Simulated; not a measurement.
# K2NiO2: parallel and opposed starts, part 2 of 2

A self-consistent run ends on one state, which hangs on the start. Several orders of K2NiO2 are therefore started and their energies compared.

Plane-wave spin-polarised DFT; first run at LDA with U = 4.8 eV on Ni d; each input names its own settings.

So far. Step 2 (Order 1, typed as ferro +): The run ends ferromagnetic, with moments up to 1.27 μB. Step 3 (Start 2: antiferro q=(0,0,1/2) +−): The run ends antiferromagnetic, with moments up to 1.27 μB, 1.12 meV an atom below the first run in free energy.

In doubt: couplings from runs with rigid moments are approximate, which bears on exchange couplings and what follows from them.

## 4. Run 3 (antiferro q=(0,1/2,0) +−)

Level of this step: LDA with U = 4.8 eV on Ni d; plane-wave spin-polarised DFT, collinear, default PAW files, self-consistent single point.

The density is converged from the given moments; the state reached depends on that start.

The shells start from the occupation matrices of the lowest run so far, in the hope that the orders share one orbital state.

This order needs a doubled cell of 10 atoms.

This run holds the same structure in another cell (b 7.001 → 14.003 Å, c 14.003 → 7.001 Å).

input.yaml

```yaml
crystal:
  lattice:
    - [-1.9764, 1.9764, 6.4192]
    - [3.9528, -3.9528, 12.8384]
    - [1.9764, 1.9764, -6.4192]
  atoms:
    - { symbol: K, position: [0.6574, 0.3287, 0.0] }
    - { symbol: K, position: [0.6574, 0.8287, 0.0] }
    - { symbol: K, position: [0.3426, 0.1713, 0.0] }
    - { symbol: K, position: [0.3426, 0.6713, 0.0] }
    - { symbol: Ni, position: [0.0, 0.0, 0.0], spin: 2.0 }
    - { symbol: Ni, position: [0.0, 0.5, 0.0], spin: -2.0 }
    - { symbol: O, position: [0.8686, 0.4343, 0.0] }
    - { symbol: O, position: [0.8686, 0.9343, 0.0] }
    - { symbol: O, position: [0.1314, 0.0657, 0.0] }
    - { symbol: O, position: [0.1314, 0.5657, 0.0] }
magnetization:
  spin_polarized: true
kpoints:
  mp_grid: { grid: [12, 6, 12] }
hamiltonian:
  xc: lda
  hubbard:
    occupation_matrices:
      a2_more:
        matrix:
          - [0.8956, 0.0, 0.0, 0.0, 0.0]
          - [0.0, 0.9974, 0.0, 0.0, 0.0]
          - [0.0, 0.0, 0.9974, 0.0, 0.0]
          - [0.0, 0.0, 0.0, 0.9972, 0.0]
          - [0.0, 0.0, 0.0, 0.0, 0.9965]
      a2_less:
        matrix:
          - [0.853, 0.0, 0.0, 0.0, 0.0]
          - [0.0, 0.3728, 0.0, 0.0, 0.0]
          - [0.0, 0.0, 0.3728, 0.0, 0.0]
          - [0.0, 0.0, 0.0, 0.9937, 0.0]
          - [0.0, 0.0, 0.0, 0.0, 0.9929]
    sites:
      - { site: 4, l: d, u_eff: 4.8, starting_ns: [{ spin: up, occupation_matrix: a2_more }, { spin: down, occupation_matrix: a2_less }] }
      - { site: 5, l: d, u_eff: 4.8, starting_ns: [{ spin: up, occupation_matrix: a2_less }, { spin: down, occupation_matrix: a2_more }] }
    projectors: ortho-atomic
scf:
  occupations: { method: fermi_dirac, width: 0.05 }
  lower_state_search: "off"
checkpoint:
  write: ground.run
  compress: false
  write_wavefunctions: false
  write_every: 100000
```

Started as:

```console
dft run input.yaml --threads 4 --pin off --max-ram 8192MiB --backend cpu --events-out ev --progress --plain --runs-dir out
```

Numbers of over 12 decimals in the logs are rounded to 6 here.

Log:

```text
[...]
Crystal: 10 atoms, lattice volume = 200.595 Å³
Basis set: ecut = 420 eV, 3933 PW (Γ), FFT grids on a1+a3, a2+2a3, a3
Bands: 60, of which v1, the nominal top of the filled ones, is band 48 counted from 1 (47 counted from 0)
Symmetry: 4 space group operations
[...]
k-points: 242 of 864
[...]
Starting moments: Σ|m| = 4 μB on 2 of 10 sites
[...]
Free energy (F): -19750.208105 eV
[...]
Internal energy: -19750.208105 eV  (E = F + TS)
E sigma→0 (E₀):  -19750.208105 eV
Fermi energy:    4.674219 eV
[...]
--- Specified on-site occupations, and those of the state reported ---
  electrons in the specified blocks: 16.9386 specified, 16.9394 found
[...]
Occupation matrices written to <dir>
[key lines of the parts left out:]
SCF converged after 13 iterations
Magnetization: 0.0000 μB (48.0000 up, 48.0000 down)
```

Run time: 51 s. Hardware: 4 threads of Arm Neoverse V2, shared host; peak memory 3.7 GiB; 3.4 min of CPU time.

Site moment by atom:

```tsv
atom	site moment (μB)
K1	0.00
K2	0.00
K3	0.00
K4	0.00
Ni5	1.27
Ni6	-1.27
O7	-0.26
O8	0.26
O9	0.26
O10	-0.26
```

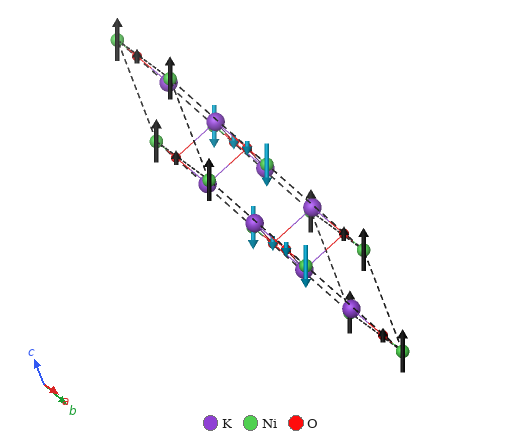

Site moment as arrows, the longest 1.27 μB. Up and down stand for the sign. Arrows give size and sign along the axis of quantisation, drawn up and down the page. Each arrow also spans its atom, so small moments look longer than they are. The two directions have two colours. Bonds to atoms that aren't drawn are left out. Some periodic images of atoms are drawn too.

The run ends antiferromagnetic, with moments up to 1.27 μB, 1.04 meV an atom below the first run in free energy.

## 5. Run 4 (ferro +)

A self-consistent run from these starting moments shows which magnetic state they lead to.

The same order again, its shells started from the orbital state of the lowest run.

input.yaml

```yaml
crystal:
  lattice:
    - [-1.9764, 1.9764, 6.4192]
    - [1.9764, -1.9764, 6.4192]
    - [1.9764, 1.9764, -6.4192]
  atoms:
    - { symbol: K, position: [0.6574, 0.6574, 0.0] }
    - { symbol: K, position: [0.3426, 0.3426, 0.0] }
    - { symbol: Ni, position: [0.0, 0.0, 0.0], spin: 2.0 }
    - { symbol: O, position: [0.8686, 0.8686, 0.0] }
    - { symbol: O, position: [0.1314, 0.1314, 0.0] }
magnetization:
  spin_polarized: true
kpoints:
  mp_grid: { grid: [12, 12, 12] }
hamiltonian:
  xc: lda
  hubbard:
    occupation_matrices:
      a2_more:
        matrix:
          - [0.8956, 0.0, 0.0, 0.0, 0.0]
          - [0.0, 0.9974, 0.0, 0.0, 0.0]
          - [0.0, 0.0, 0.9974, 0.0, 0.0]
          - [0.0, 0.0, 0.0, 0.9972, 0.0]
          - [0.0, 0.0, 0.0, 0.0, 0.9965]
      a2_less:
        matrix:
          - [0.853, 0.0, 0.0, 0.0, 0.0]
          - [0.0, 0.3728, 0.0, 0.0, 0.0]
          - [0.0, 0.0, 0.3728, 0.0, 0.0]
          - [0.0, 0.0, 0.0, 0.9937, 0.0]
          - [0.0, 0.0, 0.0, 0.0, 0.9929]
    sites:
      - { site: 2, l: d, u_eff: 4.8, starting_ns: [{ spin: up, occupation_matrix: a2_more }, { spin: down, occupation_matrix: a2_less }] }
    projectors: ortho-atomic
scf:
  occupations: { method: fermi_dirac, width: 0.05 }
  lower_state_search: "off"
checkpoint:
  write: ground.run
  compress: false
  write_wavefunctions: false
  write_every: 100000
```

Log:

```text
[...]
Crystal: 5 atoms, lattice volume = 100.298 Å³
Basis set: ecut = 420 eV, 1977 PW (Γ), FFT grids on a1+a3, a2+a3, a3
Bands: 30, of which v1, the nominal top of the filled ones, is band 24 counted from 1 (23 counted from 0)
Symmetry: 16 space group operations
[...]
k-points: 163 of 1728
[...]
Starting moments: Σ|m| = 2 μB on 1 of 5 sites
[...]
Free energy (F): -9875.098867 eV
[...]
Internal energy: -9875.098867 eV  (E = F + TS)
E sigma→0 (E₀):  -9875.098867 eV
Fermi energy:    4.721075 eV
[...]
--- Specified on-site occupations, and those of the state reported ---
  electrons in the specified blocks: 8.4693 specified, 8.4687 found
[...]
Occupation matrices written to <dir>
[key lines of the parts left out:]
SCF converged after 13 iterations
Magnetization: 2.0000 μB (25.0000 up, 23.0000 down)
```

Wall time 16 s (4 threads); peak memory 0.98 GiB.

The run ends ferromagnetic, with moments up to 1.27 μB.

It ends on the same state as the earlier run of this order.

## 6. Energies of the orders

Lowest of the starts tried; no proof of the ground state. Ranking, by row:

```tsv
typed order	final state	order kept	energy over the lowest (meV an atom)	energy (meV a magnetic atom)	largest moment (μB)	net moment (μB a cell)	atoms
antiferro q=(0,0,1/2) +-	antiferromagnetic	yes	0	0	1.273	0	10
antiferro q=(0,1/2,0) +-	antiferromagnetic	yes	0.087	0.436	1.27	0	10
ferro +	ferromagnetic	yes	1.124	5.622	1.269	2	5
```

## 7. Do the couplings give these energies?

Couplings from a run on the lowest state (rigid moments), the nearest shells, then any above a tenth of the largest J:

```tsv
pair	distance (Å)	mean J (meV)	range within the shell (meV)
Ni–Ni	3.95	-0.437	0
Ni–Ni	5.59	-0.269	0
Ni–Ni	7.00	-0.00961	0
Ni–Ni	7.91	-0.00176	0
Ni–Ni	8.84	-2.4e-4	0
Ni–Ni	8.96	5.3e-4	0
Ni–Ni	10.56	-1.0e-5	0
Ni–Ni	11.18	5.0e-6	0
```

With E = −Σ J e·e over ordered pairs, summed pair by pair out to 11.86 Å, the orders cost (meV a magnetic atom):

```tsv
typed order	self-consistent	from the couplings
antiferro q=(0,0,1/2) +-	0.0	0.0
antiferro q=(0,1/2,0) +-	0.4	-0.4
ferro +	5.6	3.6
```

## 8. Results

```
lowest state found                : antiferromagnetic (typed antiferro q=(0,0,1/2) +−)
largest site moment in that state : 1.27 μB
net moment a cell in that state   : 0 μB
next state                        : antiferromagnetic, 0.436 meV a magnetic atom higher
```

In words: Of the runs that finished, the antiferromagnetic state from the start «antiferro q=(0,0,1/2) +−» lies lowest, with moments up to 1.27 μB, 0.44 meV a magnetic atom below the next, another antiferromagnetic state. The two lowest states lie so close that the mesh, the functional or spin–orbit coupling could swap them. The moments on Ni change by no more than 1 % between the orders, so they keep their size. A coupling run on the lowest state with moments reads a negative rotation (-0.80 meV a cell at q = (0.00, -0.50, 0.00) of its cell, a point of a coarse mesh), so another order, collinear or not, may lie lower; for orders in the ranking the self-consistent energies outweigh this reading. The couplings rank the orders otherwise than the self-consistent runs; why was not tested.

To bear in mind: Only 3 distinct collinear end states were compared; further patterns, canted and longer-period orders are not in the ranking. The cell is a database entry; whether it is the phase that this substance takes at low temperature was not checked, so the results belong to this structure alone. The program's own search for lower states was off in the run that this rests on.

[Logs and program files are shortened in this print: banners, set-up blocks, solver, clock and traceback lines can be left out without a mark of their own.]

[Logs are printed without paths, hosts, clocks, repeated set-up lines and the standing remarks that a program may print on its own settings, such as how far it seeks lower states.]

[Hosts, paths, dates, database ids (printed as entryN), source tags and the programs' standing remarks are cut or masked in the printed files.]

[Where a cell is said to come from a database of computed structures, the database is the Materials Project.]
